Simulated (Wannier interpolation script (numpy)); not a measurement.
# GaFe₃: a map of the Berry curvature

GaFe₃, cubic, space group Fm3̄m (No. 225), a = 5.783 Å. PBE with spin–orbit coupling in Quantum ESPRESSO; Wannier functions on 4 × 4 × 4 k-points give the curvature at any point between. The map shows the z component of the Berry curvature of the filled states on the plane through Γ at right angles to [0 1 1], over one repeat of the reciprocal lattice. x, y and z run along the cube edges. The majority spins point along +z; turning them round would reverse the colours.

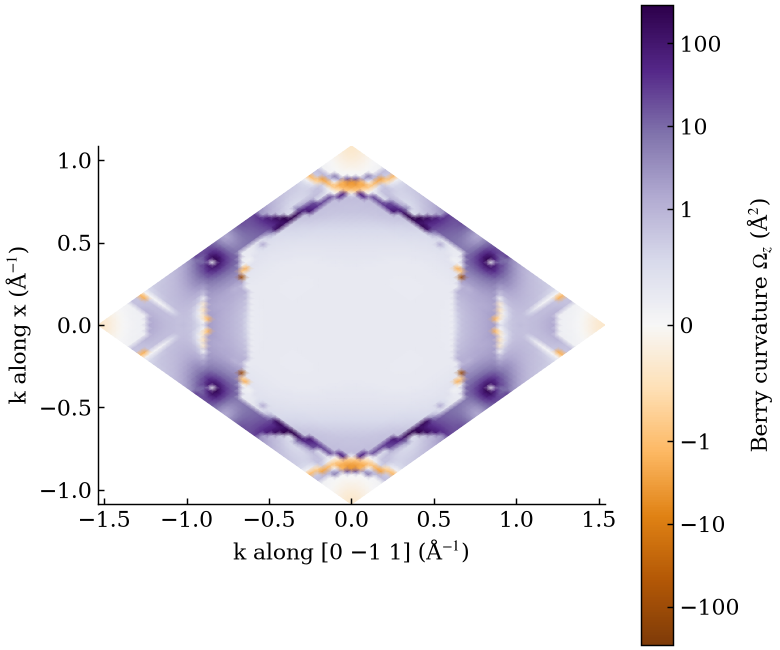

The curvature is very uneven: 1.8 % of the points hold half of its total size. Sampled on 61 × 61 points, the values run from −108 to 289 Å², and the colour scale is logarithmic away from zero. The points lie 0.031 Å⁻¹ apart; finer structure doesn't show, so thin lines can break up into dashes, and the extremes depend on the spacing. Large values arise where a filled and an empty band nearly touch. Sums over the zone, such as the Hall conductivity, therefore need dense meshes.

Values given without a source come from calculations.

Wall times in the study that this comes from, which may hold more runs than are used here (PBE, spin-orbit, GaFe3, 4 atoms, cutoff 1047.6 eV), on shared hosts:

| program | run | k-mesh | hardware | wall time |
| --- | --- | --- | --- | --- |
| Quantum ESPRESSO's pw.x | SCF | 6×6×6 | 16 MPI ranks of Arm Neoverse N1 | 1.8 min |
| Quantum ESPRESSO's pw.x | states at fixed density | 4×4×4 | 16 MPI ranks of Arm Neoverse N1 | 3.5 min |
| Wannier interpolation script | sums over meshes up to 96×96×96 | 4×4×4 | 16 threads of Arm Neoverse N1 | 4.8 min |

Each time is that of one step. Some steps read the files of earlier runs, which need not all be listed here.
